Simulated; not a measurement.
# Dopants and impurities in LiF

Foreign atoms in LiF (Fm3̄m): Br on an F site (Br_F); As on an F site (As_F); N on an F site (N_F); P on an F site (P_F); I on an F site (I_F); S on an F site (S_F). All were run with PBEsol. Each line is the lowest formation energy of one defect, its slope the charge, its dots the transition levels. Chemical potentials are those of the pure elements.

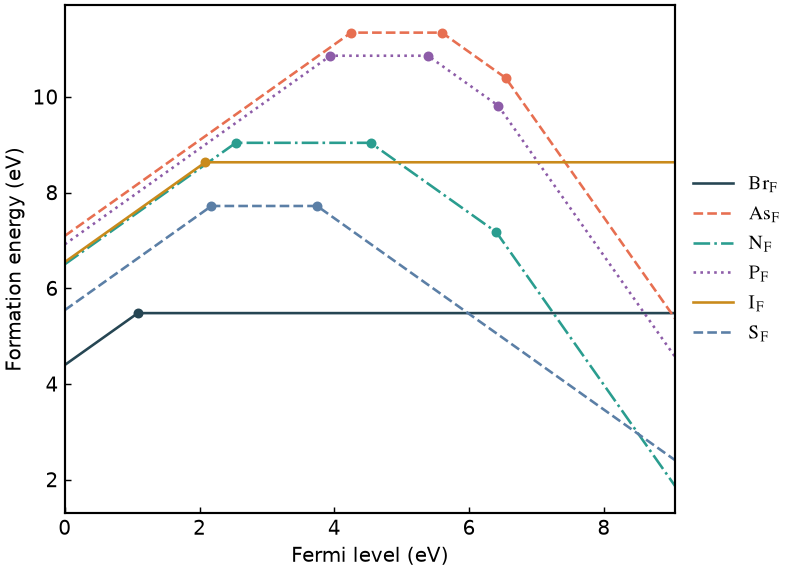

I_F and Br_F are donors with their level in the gap; I_F has the shallowest, 6.97 eV below the conduction edge. As_F, N_F, P_F and S_F can act either way, depending on the Fermi level.

| defect | charge states | transition levels above the valence edge (eV) |
| --- | --- | --- |
| Br_F | +1 to 0 | +1/0 at 1.08 |
| As_F | +1 to −2 | +1/0 at 4.25, 0/−1 at 5.60 and −1/−2 at 6.54 |
| N_F | +1 to −2 | +1/0 at 2.54, 0/−1 at 4.54 and −1/−2 at 6.40 |
| P_F | +1 to −2 | +1/0 at 3.94, 0/−1 at 5.39 and −1/−2 at 6.43 |
| I_F | +1 to 0 | +1/0 at 2.09 |
| S_F | +1 to −1 | +1/0 at 2.18 and 0/−1 at 3.74 |

Charged states carry finite-size corrections of up to 1.27 eV. The gap of 9.06 eV is that of PBEsol, which is as a rule too small; with a hybrid functional levels can move by an eV or more too. Compounds of the foreign elements can set lower chemical potentials, which raises each defect's energy by an amount of its own and leaves its levels alone; so compare slopes and levels rather than heights.

Values given without a source come from calculations.

Measured cost of this study's runs, whether or not they are used above, on shared hosts:

| run | level | formula | atoms | charge | k-mesh | cutoff | hardware | runs | wall time |
| --- | --- | --- | --- | --- | --- | --- | --- | --- | --- |
| relaxation of atoms | PBEsol, spin-polarised | various | 54 | -1 to +1 | 1×1×1 | 420 eV | 4 threads of Arm Neoverse V1 | 14 | 37 s to 2 min each |
| relaxation of atoms | PBEsol | various | 54 | -2 to +1 | 1×1×1 | 420 eV | 4 threads of Arm Neoverse V1 | 8 | 17 to 73 s each |
| SCF and bands | PBEsol | LiF | 2 | 0 | 3×3×3 to 6×6×6 | 420 eV | 4 threads of Arm Neoverse V1 | 10 | 0.51 to 0.87 s each |
| SCF and fields at the nuclei, from a saved state | PBEsol, spin-polarised | various | 54 | -1 to +1 | 2×2×2 | 420 eV | 4 threads of Arm Neoverse V1 | 14 | 58 s to 2.5 min each |
| SCF, from a saved state | PBEsol | various | 54 | -2 to +1 | 2×2×2 | 420 eV | 4 threads of Arm Neoverse V1 | 20 | 22 to 53 s each |
| place-levels (post-processing) | PBEsol | various | 54 | 0 | – | – | 4 threads of Arm Neoverse V1 | 5 | 0.34 to 0.75 s each |
| relaxation of atoms | PBEsol | Li27AsF26 | 54 | -2 to 0 | 1×1×1 | 420 eV | 4 threads of Arm Neoverse V2 | 2 | 38 to 44 s each |
| relaxation of atoms | PBEsol, spin-polarised | Li27AsF26 | 54 | -1 to +1 | 1×1×1 | 420 eV | 4 threads of Arm Neoverse V2 | 4 | 35 to 78 s each |
| SCF and bands | PBEsol | LiF | 2 | 0 | 3×3×3 to 6×6×6 | 420 eV | 4 threads of Arm Neoverse V2 | 2 | 0.49 to 0.55 s each |
| SCF, from a saved state | PBEsol | Li27AsF26 | 54 | -2 to 0 | 2×2×2 | 420 eV | 4 threads of Arm Neoverse V2 | 6 | 21 to 28 s each |
| SCF and fields at the nuclei, from a saved state | PBEsol, spin-polarised | Li27AsF26 | 54 | -1 to +1 | 2×2×2 | 420 eV | 4 threads of Arm Neoverse V2 | 4 | 51 to 68 s each |
| place-levels (post-processing) | PBEsol | Li27AsF26 | 54 | 0 | – | – | 4 threads of Arm Neoverse V2 | 1 | 0.51 s |
| SCF, from a saved state | PBEsol, spin-polarised | Li27SF26 | 54 | 0 | 2×2×2 | 420 eV | 4 threads of Arm Neoverse V1 | 3 | 58 to 66 s each |

Each time is that of one step. Some steps read the files of earlier runs, which need not all be listed here.
